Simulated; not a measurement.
# RbBr (Fm-3m): band gap by G0W0 on HSE06

Wanted: the gap of RbBr (Fm-3m) with a many-body correction, and the time that it takes.

Calculated with the unnamed code; HSE06, then G0W0 on it, plane waves, PAW.

The database entry behind the starting cell differs from later determinations by our own check (about 0.5 % short), so it need not match the best structure at ambient conditions.

**1. The structure**

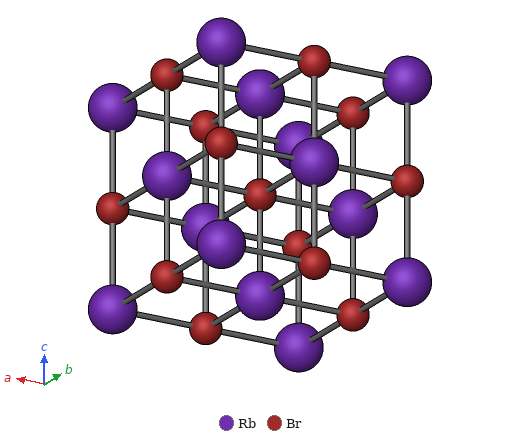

Start, viewed from a free direction; rubidium purple, bromine red. This picture shows the conventional cell, with its axes. Some periodic images of atoms are drawn too.

The cell and positions come from the Crystallography Open Database and are kept as given unless a step says otherwise.

The logs state that the PAW files were generated under PBE.

**2. The starting point: HSE06**

HSE06 mixes in a quarter of exact exchange at short range.

This step: DFT, HSE06, plane waves, PAW; PAW set soft_1.

Contents of input.yaml:

```yaml
crystal:
  lattice:
    - [0.0, 3.427, 3.427]
    - [3.427, 0.0, 3.427]
    - [3.427, 3.427, 0.0]
  atoms:
    - { symbol: Rb, position: [0.0, 0.0, 0.0] }
    - { symbol: Br, position: [0.5, 0.5, 0.5] }
kpoints:
  mp_grid: { grid: [4, 4, 4] }
  band_path:
    path:
      - [0.0, 0.0, 0.0]
      - [0.5, 0.0, 0.5]
      - [0.625, 0.25, 0.625]
      - [0.375, 0.375, 0.75]
      - [0.5, 0.5, 0.5]
      - [0.5, 0.25, 0.75]
    npoints: 1
hamiltonian:
  xc: hse06
  pseudopotentials: { kind: paw, paw: { folder: soft_1 } }
scf:
  occupations: { method: fixed }
  n_extra_bands: 4
output:
  eigenvalues: true
```

On the command line:

```console
dft run input.yaml --threads 24 --pin off --max-ram 82944MiB --backend cuda --events-out ev --progress --plain --runs-dir out --devices 1 --max-vram 78GiB
```

Numbers of over 12 decimals in the logs are rounded to 6 here.

The program printed:

```text
scf.n_extra_bands = 4 over 8 filled bands (N_el = 16.0): the run solves 12 bands
GPUs: using 1 of 1 available (devices: 1).
Engine: dft, aarch64-unknown-linux-gnu
Pseudopotentials: kind: paw
Pseudopotential: Rb, paw, valence charge 9, recommended cutoff 420 eV (normal), soft_1/Rb.paw
Pseudopotential: Br, paw, valence charge 7, recommended cutoff 420 eV (normal), soft_1/Br.paw
Functional definition: HSE06
  parameter a = 0.25
  parameter omega = 0.11/bohr
  exchange = pbe_x - a*pbe_x_sr(omega) + a*exact_x_sr(omega)
  correlation = pbe_c
davidson cushion auto → on  (no smearing: the cushion is to keep the highest requested band from converging to the state above it; pin scf.eigensolver.cushion to override)
device memory: the entry about to start is reckoned to put 2.3 GiB on a device that reports 177.5 GiB free (of which the cap on the GPU budget leaves the run 78.0 GiB)
GPU FFT provider: cuFFT
GPU libraries: cuBLAS 13.8.1, cuFFT 12.4.0, cuSOLVER 12.3.2
GPU matrix products: emulated (plane waves: as basis.precision tells), large ones in fixed point in workspaces of 1.00 GiB
Crystal: 2 atoms, lattice volume = 80.496 Å³
Basis set: ecut = 420 eV, 1591 PW (Γ)
Bands: 12, of which v1, the nominal top of the filled ones, is band 8 counted from 1 (7 counted from 0)
Symmetry: 48 space group operations
Space group: Fm-3m (ITA 225), of the structure as read, at distance tolerance 4.3e-5 Å
k-points: 8 of 64
Non-local potential: Rb, projectors of the file, l = 0: 3, l = 1: 2, l = 2: 2
Non-local potential: Br, projectors of the file, l = 0: 2, l = 1: 2, l = 2: 2
PAW form: soft (Blöchl's): semilocal exchange-correlation on the pseudo side does not see the compensation charge
PAW frozen core: Rb, regenerated for the run's functional, and the local potential with it (the file was generated under x = pbe(κ = 0.804, μ = 0.219515), c = pbe(β = 0.066725))
PAW frozen core: Br, regenerated for the run's functional, and the local potential with it (the file was generated under x = pbe(κ = 0.804, μ = 0.219515), c = pbe(β = 0.066725))
PAW one-centre angular grid: Rb, 110 points (default); XC on 64 Gauss nodes
PAW one-centre angular grid: Br, 110 points (default); XC on 64 Gauss nodes
Initial density: superposition of atomic densities (chi_scale 0.1, normalization cell, long waves kept (reshape's long-wave potential 0.00 eV rms))
Initial wavefunctions: pseudopotential atomic-orbital guess
GPU buffer pool allocated for 46656 grid points (all kernels)
GPU transforms: local potential and band sums: pruned to the plane-wave sphere, on 36×36×36
Functional: x = pbe(κ = 0.804, μ = 0.219515), c = pbe(β = 0.066725), warm-up for x = pbe(κ = 0.804, μ = 0.219515) + 0.25 (exact − pbe) at short range (hse, ω = 0.207870 Å⁻¹), c = pbe(β = 0.066725); HSE06 as pw.x's `hse` composes it (authors' and Libxc's form: `xc: wpbeh`)
SCF iter   1: F=—  HF=-6054.591541 eV  |F-HF|=—  |Δ(HF+E_count)|=         —  Δρ=2.82e-2  dr2=1.28e0  ethr=1.00e-1  ⟨swp⟩=6.5  Hψ=347  notcnv=0
preconditioner: auto → none  [insulator: Δε(μ)=3.289 eV  Ē_g=13.367 eV  n_scr=14 (ndim 8)  ℏωp=15.5 eV  f_vac=0.000]
iter 2 solved again at ethr=4.87e-4 eV; its pass at ethr=7.98e-3 eV (dr2=7.79e-2 eV) is discarded
SCF iter   2: F=—  HF=-6054.079859 eV  |F-HF|=—  |Δ(HF+E_count)|=   5.12e-1  Δρ=7.29e-3  dr2=7.81e-2  ethr=4.87e-4  ⟨swp⟩=3.1  Hψ=525  notcnv=0  defer=1
SCF iter   3: F=—  HF=-6054.072727 eV  |F-HF|=—  |Δ(HF+E_count)|=   7.13e-3  Δρ=3.04e-3  dr2=9.02e-3  ethr=4.87e-4  ⟨swp⟩=2.9  Hψ=235  notcnv=0
SCF iter   4: F=-6054.079516 eV  HF=-6054.078616 eV  |F-HF|=9.00e-4  |Δ(HF+E_count)|=   5.89e-3  Δρ=1.14e-3  dr2=1.35e-3  ethr=5.64e-5  ⟨swp⟩=3.6  Hψ=270  notcnv=0
SCF 1 stopped early in 4 iterations: F = -6054.079516 eV  dr2 = 1.35e-3
  greatest PAW one-centre occupation: 0.973 electrons in one spin orbital (limit 2), on the Rb atom at site 0 (counted from 0), in its partial waves of l = 0
device memory: the entry about to start is reckoned to put 3.0 GiB on a device that reports 181.8 GiB free (of which the cap on the GPU budget leaves the run 78.0 GiB)
GPU FFT provider: cuFFT
GPU libraries: cuBLAS 13.8.1, cuFFT 12.4.0, cuSOLVER 12.3.2
GPU matrix products: emulated (plane waves: as basis.precision tells), large ones in fixed point in workspaces of 1.00 GiB
Initial density: handed on by an earlier stage of this run
Initial wavefunctions: those handed on with the density
GPU buffer pool allocated for 46656 grid points (all kernels)
GPU transforms: local potential and band sums: pruned to the plane-wave sphere, on 36×36×36
Functional: x = pbe(κ = 0.804, μ = 0.219515) + 0.25 (exact − pbe) at short range (hse, ω = 0.207870 Å⁻¹), c = pbe(β = 0.066725); HSE06 as pw.x's `hse` composes it (authors' and Libxc's form: `xc: wpbeh`)
Exchange kernel: α = 0.2500, screened, ω = 0.2079 Å⁻¹, Wigner–Seitz truncation, v(0) = 1042.9515 eV·Å³, q-mesh 4×4×4, nearest image of the exchange supercell L = 19.39 Å, pair-density grid 18×18×18, without the augmentation charges, whose exchange is taken in its separable form by FFT convolution over the k-point mesh (sized by the pseudopotential files, 27×27×27 at the most), smooth part of the exact exchange by density-matrix convolution in up to 1.52 GiB of GPU memory as planned if the GPU has room (build and FFT work areas not counted)
Frozen-core exchange: fock
SCF iter   1: F=—  HF=-6058.581788 eV  |F-HF|=—  |Δ(HF+E_count)|=         —  Δρ=2.98e-3  dr2=8.66e-3  ethr=8.46e-5  ⟨swp⟩=5.0  Hψ=375  notcnv=0
preconditioner: auto → none  [insulator: Δε(μ)=5.510 eV  Ē_g=14.987 eV  n_scr=14 (ndim 8)  ℏωp=15.5 eV  f_vac=0.057]
SCF iter   2: F=—  HF=-6058.581251 eV  |F-HF|=—  |Δ(HF+E_count)|=   5.37e-4  Δρ=1.10e-3  dr2=8.74e-4  ethr=4.92e-5  ⟨swp⟩=3.6  Hψ=270  notcnv=0
SCF iter   3: F=—  HF=-6058.582901 eV  |F-HF|=—  |Δ(HF+E_count)|=   1.65e-3  Δρ=1.91e-4  dr2=3.59e-5  ethr=4.47e-6  ⟨swp⟩=3.8  Hψ=289  notcnv=0
SCF iter   4: F=—  HF=-6058.582892 eV  |F-HF|=—  |Δ(HF+E_count)|=   8.64e-6  Δρ=3.79e-5  dr2=2.05e-6  ethr=1.70e-7  ⟨swp⟩=3.6  Hψ=270  notcnv=0  defer=1
SCF iter   5: F=-6058.582906 eV  HF=-6058.582906 eV  |F-HF|=7.43e-8  |Δ(HF+E_count)|=   1.42e-5  Δρ=1.43e-5  dr2=2.28e-7  ethr=5.73e-9  ⟨swp⟩=4.9  Hψ=356  notcnv=0  defer=1
SCF 2 stopped early in 5 iterations: F = -6058.582906 eV  dr2 = 2.28e-7
hybrid outer 1: dexx = +2.120e-3 eV, tail = 4.25e-6 eV
GPU FFT provider: cuFFT
GPU libraries: cuBLAS 13.8.1, cuFFT 12.4.0, cuSOLVER 12.3.2
GPU matrix products: emulated (plane waves: as basis.precision tells), large ones in fixed point in workspaces of 1.00 GiB
GPU buffer pool allocated for 46656 grid points (all kernels)
GPU transforms: local potential and band sums: pruned to the plane-wave sphere, on 36×36×36
Exchange kernel: α = 0.2500, screened, ω = 0.2079 Å⁻¹, Wigner–Seitz truncation, v(0) = 1042.9515 eV·Å³, q-mesh 4×4×4, nearest image of the exchange supercell L = 19.39 Å, pair-density grid 18×18×18, without the augmentation charges, whose exchange is taken in its separable form by FFT convolution over the k-point mesh (sized by the pseudopotential files, 27×27×27 at the most), smooth part of the exact exchange by density-matrix convolution in up to 1.52 GiB of GPU memory as planned if the GPU has room (build and FFT work areas not counted)
Frozen-core exchange: fock
SCF iter   1: F=—  HF=-6058.583015 eV  |F-HF|=—  |Δ(HF+E_count)|=         —  Δρ=1.41e-5  dr2=5.17e-8  ethr=1.33e-7  ⟨swp⟩=3.4  Hψ=264  notcnv=0
preconditioner: auto → none  [insulator: Δε(μ)=5.521 eV  Ē_g=14.990 eV  n_scr=14 (ndim 8)  ℏωp=15.5 eV  f_vac=0.087]
SCF iter   2: F=-6058.583015 eV  HF=-6058.583015 eV  |F-HF|=3.52e-9  |Δ(HF+E_count)|=  3.35e-10  Δρ=5.97e-6  dr2=9.06e-9  ethr=3.19e-10  ⟨swp⟩=4.1  Hψ=325  notcnv=0
SCF 3 converged in 2 iterations: F = -6058.583015 eV  dr2 = 9.06e-9
hybrid outer 2: dexx = +4.858e-8 eV, tail = 2.20e-8 eV, Δε = 1.01e-3 eV (about 6.80e-5 eV left of the loop's levels)
device memory: the entry about to start is reckoned to put 0.4 GiB on a device that reports 182.5 GiB free (of which the cap on the GPU budget leaves the run 78.0 GiB)
NSCF: frozen V_eff on 6 k-points
hybrid SCF converged: 2 outer / 7 inner (+4 warm-up), last move |dexx| = 4.86e-8 eV, tail = 2.20e-8 eV
Stability not checked: this state was not tested for a lower state beside it, because the functional holds exact exchange (a hybrid, or Hartree-Fock), whose exchange loop this test does not read (fock_operator; see scf.lower_state_search)
Free energy (F): -6058.583015 eV
Frozen-core exchange: fock
Harris-Foulkes:  -6058.583015 eV  (|F-HF|=3.52e-9)
Internal energy: -6058.583015 eV  (E = F + TS)
E sigma→0 (E₀):  -6058.583015 eV
Fermi energy:    0.385346 eV
--- Per-component energies (eV) ---
  E_band       = -129.174998
  E_kinetic    = 314.044938
  E_local      = -780.910051  (includes V_loc(G=0)·N_el)
  E_nonlocal   = 237.857855
  E_hartree    = 204.011005
  E_xc         = -257.069275
  E_vxc        = -192.002266  (∫ρ·V_xc dr)
  E_exx        = -33.319588  (= α·E_x^exact, valence–valence)
  E_paw        = -4972.126105  (= ΣΔE_a)
  E_vpaw       = -49.549283  (= ΣTr[D̂ρ^β])
  E_aug_tail   = -0.000018  (compensation charges beyond the density's cutoff)
  E_ewald      = -770.339449
  E_core_change = -0.732327  (= ΣΔE_core)
  E_smearing   = -0.000000  (= −TS)
  E_closure    = 0.000000  (closes the sum)
  Σ components = -6058.583015   (vs F -6058.583015, Δ=0.00e0)
--- Band table (eV; the first three rows and the last of 8) ---
  k-point 0: bands = [... 4 lower, -8.6340, 0.3853, 0.3853, 0.3853, 5.9063, 8.9212, 8.9212, 8.9212]
  k-point 1: bands = [... 4 lower, -8.6024, -0.1829, 0.1946, 0.1946, 7.1913, 8.7435, 9.6770, 9.6770]
  k-point 2: bands = [... 4 lower, -8.5709, -0.6369, 0.0175, 0.0175, 8.3423, 9.3602, 11.2917, 11.2917]
  k-point 7: bands = [... 4 lower, -8.6082, -0.1267, 0.0199, 0.0199, 8.6602, 8.6602, 9.9690, 10.4015]
```

The job ended after 3 s (1 × NVIDIA GB200 (shared by 2 runs) with 24 threads of Arm Neoverse V2, shared host; peak memory 1.1 GiB; 8.8 s of CPU time).

Reading the cycles: dr2 is the Hartree energy of the density residual (eV), the measure of convergence; HF is the Harris–Foulkes estimate of the energy, which meets the free energy F at convergence.

This step gave:

* gap: 5.521 eV
* valence top at: Γ
* conduction bottom at: Γ
* least direct gap: 5.521 eV
* exact-exchange fraction: 0.25

Over mesh and listed points the gap is 5.521 eV, direct, at k = Γ.

(Continued in part 2 of 2.)

[Paths, hosts, dates, memory and timing lines, banners, echoed tables and standing remarks are left out of the program output.]

[Logs are printed without paths, hosts, clocks, repeated set-up lines and the standing remarks that a program may print on its own settings, such as how far it seeks lower states.]

[Runs of the session that timed out or met a known fault of the program may be left out.]

[Cells called generated may have been cut or substituted from an entry of the Crystallography Open Database or the Materials Project.]

[Hosts, paths, dates, database ids (printed as entryN), source tags and the programs' standing remarks are cut or masked in the printed files.]

[Where an RPA ε∞ is given, it is that of the G0W0 mesh and is not shown converged in it. Names of k-points follow the symmetry that the program found, which can be lower than the space group named. Band edges on a path are those of the sampled points; other points can move an edge, and change direct to indirect where valleys lie close.]

[Hybrid gaps are those of their k-mesh and are not shown converged in it.]
